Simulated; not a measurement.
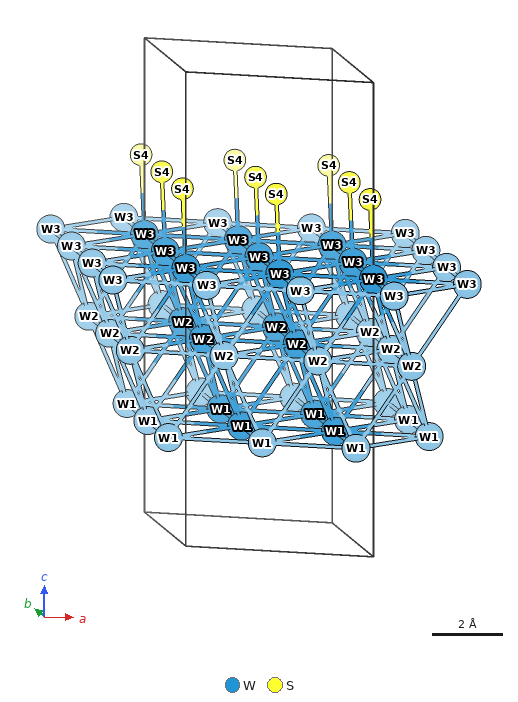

Figure 1. The input geometry of run 1 (ball-and-stick view of the 2 × 2 repeat of the cell, with the vacuum cut short, seen slightly off an axis; neighbours outside the cell are drawn fainter; atoms are numbered from 1 in the order of the input). Near neighbours in the crystal (not all of them lie inside the picture): W has 9 W at 2.85 to 2.87 Å; W has 12 W at 2.85 to 2.87 Å; W has 1 S at 2.31 Å and 9 W at 2.85 to 2.87 Å; S has 1 W at 2.31 Å.

# W$_{3}$S: a failed or faulty run and its cure

System: W$_{3}$S (slab, 4 atoms in the cell).
Method of run 1: DFT, PBE, plane waves, PAW, Ueff = 4 eV on S f.

The structure derives from an entry of the Crystallography Open Database. The input holds or restrains some coordinates. Text and figures count atoms from 1; the logs count them from 0 in places.

### Input file, run 1
```yaml
crystal:
  lattice:
    - [2.8545944806, 0.0, 0.0]
    - [-1.4272972403, 2.4721513377, 0.0]
    - [0.0, 0.0, 20.1971108355]
  atoms:
    - { symbol: W, position: [0.6666666667, 0.3333333333, 0.1980481284] }
    - { symbol: W, position: [0.3333333333, 0.6666666667, 0.3143337982] }
    - { symbol: W, position: [0.0, 0.0, 0.4306116309] }
    - { symbol: S, position: [0.0, 0.1666666667, 0.542515513] }
basis:
  ecutwfc: 420
kpoints:
  mp_grid: { grid: [9, 9, 1] }
hamiltonian:
  xc: pbe
  hubbard: { sites: [{ species: S, l: f, u_eff: 4.0 }] }
scf:
  occupations: { method: gaussian, width: 0.1 }
  max_iter: 60
output:
  forces: true
  eigenvalues: true
relax:
  adjacent_minimum: "off"
  f_tol: 0.025
  max_steps: 16
  constraints: [{ sites: [0, 1, 2] }, { sites: [3], fix: xy }]
efield:
  axis: 3
  dipole_correction: true
  ramp_width: 0.04
```

Launched with:
```bash
dft run input.yaml --threads 1 --pin off --max-ram 3072MiB --backend cpu --events-out ev --progress --plain --runs-dir out
```

Hardware: 1 thread of Intel Xeon @ 2.90GHz (Ice Lake), 32 GiB of memory available, shared host.

### Output (run 1)
```
Error: inconsistent input (hamiltonian.hubbard.sites[].l, hamiltonian.hubbard.sites[].shell): the file of S doesn't list 4f, and it can't be added: PBE doesn't bind the shell 4f of the free atom, whose level lies at +1.13 eV. Type an atom or ion with it (hamiltonian.pseudopotentials.projection_atoms), take another file or name another shell
```

What went wrong, and how is the input to be mended?

Answer. The input was spoiled on purpose: a U on a shell that isn't there (`hamiltonian.hubbard`). The program refused the input: “inconsistent input (hamiltonian.hubbard.sites[].l, hamiltonian.hubbard.sites[].shell): the file of S doesn't list 4f, and it can't be added: PBE doesn't bind the shell 4f of the free atom, whose level lies at +1.13 eV …”

A run of the same system that converges differs from this input as follows (lines with − go, lines with + come):
```diff
-  hubbard: { sites: [{ species: S, l: f, u_eff: 4.0 }] }
-  max_iter: 60
```

### Output, shortened to warnings, some set-up lines, iterations and results (run 2)
```
Basis set: ecut = 420 eV, 2791 PW (Γ), exchange–correlation on 40×40×270 points (8 copies of the dense FFT grid, shifted against one another)
Symmetry: 1 space group operations
k-points: 41 of 81 (time reversal used)
Initial density: superposition of atomic densities (neutral atoms: chi_scale 0, normalization atom), corrected by the library's trained network
[...]
SCF iter   1: F=—  HF=-32053.172440 eV  |F-HF|=—  |Δ(HF+E_count)|=         —  Δρ=1.19e-2  dr2=3.74e0  ethr=1.77e-3  p=0.009 e·Å  D=1.20e-2 V/Å  ΔV_dip=-0.24 eV  …
SCF iter   2: F=—  HF=-32053.095535 eV  |F-HF|=—  |Δ(HF+E_count)|=   7.69e-2  Δρ=3.34e-3  dr2=3.99e-2  ethr=1.77e-3  p=-0.001 e·Å  D=-1.44e-3 V/Å  ΔV_dip=0.03 eV  …
SCF iter   3: F=—  HF=-32053.094927 eV  |F-HF|=—  |Δ(HF+E_count)|=   6.08e-4  Δρ=1.71e-3  dr2=1.56e-2  ethr=8.31e-5  p=0.002 e·Å  D=2.32e-3 V/Å  ΔV_dip=-0.05 eV  …
SCF iter   4: F=—  HF=-32053.093119 eV  |F-HF|=—  |Δ(HF+E_count)|=   1.81e-3  Δρ=3.34e-4  dr2=3.84e-4  ethr=3.24e-5  p=0.000 e·Å  D=5.07e-4 V/Å  ΔV_dip=-0.01 eV  …
SCF iter   5: F=-32053.093153 eV  HF=-32053.093160 eV  |F-HF|=7.21e-6  |Δ(HF+E_count)|=   4.08e-5  Δρ=8.53e-5  dr2=1.32e-5  ethr=8.01e-7  p=0.001 e·Å  D=1.12e-3 V/Å  …
[... 17 lines ...]
SCF iter   1: F=—  HF=-32053.100141 eV  |F-HF|=—  |Δ(HF+E_count)|=         —  Δρ=7.42e-6  dr2=3.55e-7  ethr=7.42e-10  p=0.004 e·Å  D=4.57e-3 V/Å  ΔV_dip=-0.09 eV  …
SCF iter   2: F=—  HF=-32053.100161 eV  |F-HF|=—  |Δ(HF+E_count)|=   2.03e-5  Δρ=4.94e-6  dr2=1.01e-7  ethr=7.40e-10  p=0.004 e·Å  D=4.60e-3 V/Å  ΔV_dip=-0.09 eV  …
SCF iter   3: F=-32053.100161 eV  HF=-32053.100161 eV  |F-HF|=2.29e-8  |Δ(HF+E_count)|=   1.02e-8  Δρ=2.02e-6  dr2=2.95e-8  ethr=2.08e-10  p=0.004 e·Å  D=4.60e-3 V/Å  …
SCF 4 converged in 3 iterations: F = -32053.100161 eV  dr2 = 2.95e-8
relax step   4: F+E_penalty+E_count = -32053.10016143 eV  Δ(F+E_penalty+E_count) = -3.010e-7 eV  max|allowed force component| = 2.743e-3 eV/Å  Δτ_max = 0.0000 Å  (3 SCF …
SCF converged after 3 iterations
Free energy (F): -32053.100161 eV
Harris-Foulkes:  -32053.100161 eV  (|F-HF|=2.29e-8)
Internal energy: -32053.073716 eV  (E = F + TS)
E sigma→0 (E₀):  -32053.086939 eV
Entropy (-TS):   -0.026446 eV (-6.611 meV/atom)
Fermi energy:    5.720956 eV
Dipole field:    D = 0.004509 V/Å  (p = 0.003552 e·Å, saw-weighted, corrected)
Work function:   Φ+ = 5.0138 eV   Φ− = 5.1048 eV
Levels:          The Fermi level and band energies are counted from a zero that moves with the ramp; work functions are not
--- Per-component energies (eV) ---
  E_band       = -937.167709
  E_kinetic    = 1448.252503
  E_local      = -36972.039962  (includes V_loc(G=0)·N_el)
  E_nonlocal   = 33.038750
  E_hartree    = 17865.149252
  E_xc         = -892.926310
  E_vxc        = -797.245642  (∫ρ·V_xc dr)
  E_paw        = -26287.580653  (= ΣΔE_a)
  E_vpaw       = -379.595982  (= ΣTr[D̂ρ^β])
  E_aug_tail   = -0.000168  (compensation charges beyond the density's cutoff)
  E_efield     = 0.000008  (sawtooth field / dipole correction)
  E_vefield    = 0.120980  (∫n·V_field dr)
  E_ewald      = 12753.032863
  E_smearing   = -0.026446  (= −TS)
  E_closure    = 0.000000  (closes the sum)
  Σ components = -32053.100161   (vs F -32053.100161, Δ=0.00e0)
--- Forces (eV/Å), atoms counted from 1 ---
  atom   1  W     -0.02044300     0.01300036     0.09384459
  atom   2  W      0.01291215    -0.02811870    -0.14833563
  atom   3  W      0.18844364    -0.34680466     0.05180557
  atom   4  S     -0.18091050     0.36191819     0.00274297
  max |Σ_I F_I| component: 5.75e-5 eV/Å
--- Relaxed structure (4 steps of the walk, 4 accepted, 0 SCFs on fresh bases) ---
  F+E_penalty+E_count = -32053.10016143 eV   max|allowed force component| = 2.743e-3 eV/Å
  atoms:
    - { symbol: W, position: [0.6666666667000001, 0.33333333330000003, 0.1980481284] }
    - { symbol: W, position: [0.33333333330000003, 0.6666666667000001, 0.31433379820000007] }
    - { symbol: W, position: [0.0, 0.0, 0.43061163090000004] }
    - { symbol: S, position: [1.3877787807814457e-17, 0.16666666670000002, 0.5405670814786363] }
```

### The two runs side by side

| quantity | run 1 | run 2 |
| --- | --- | --- |
| outcome | refused | converged |
| free energy per atom (eV) | – | −8013.2750 |
| gap on the mesh (eV) | – | 0.00 |
| work function (eV) | – | 5.01 |
| largest force (eV/Å) | – | 0.405 |
| SCF iterations | – | 19 |
| irreducible k-points | – | 41 |

Notes on run 2: Spin–orbit coupling is left out, which matters for W.
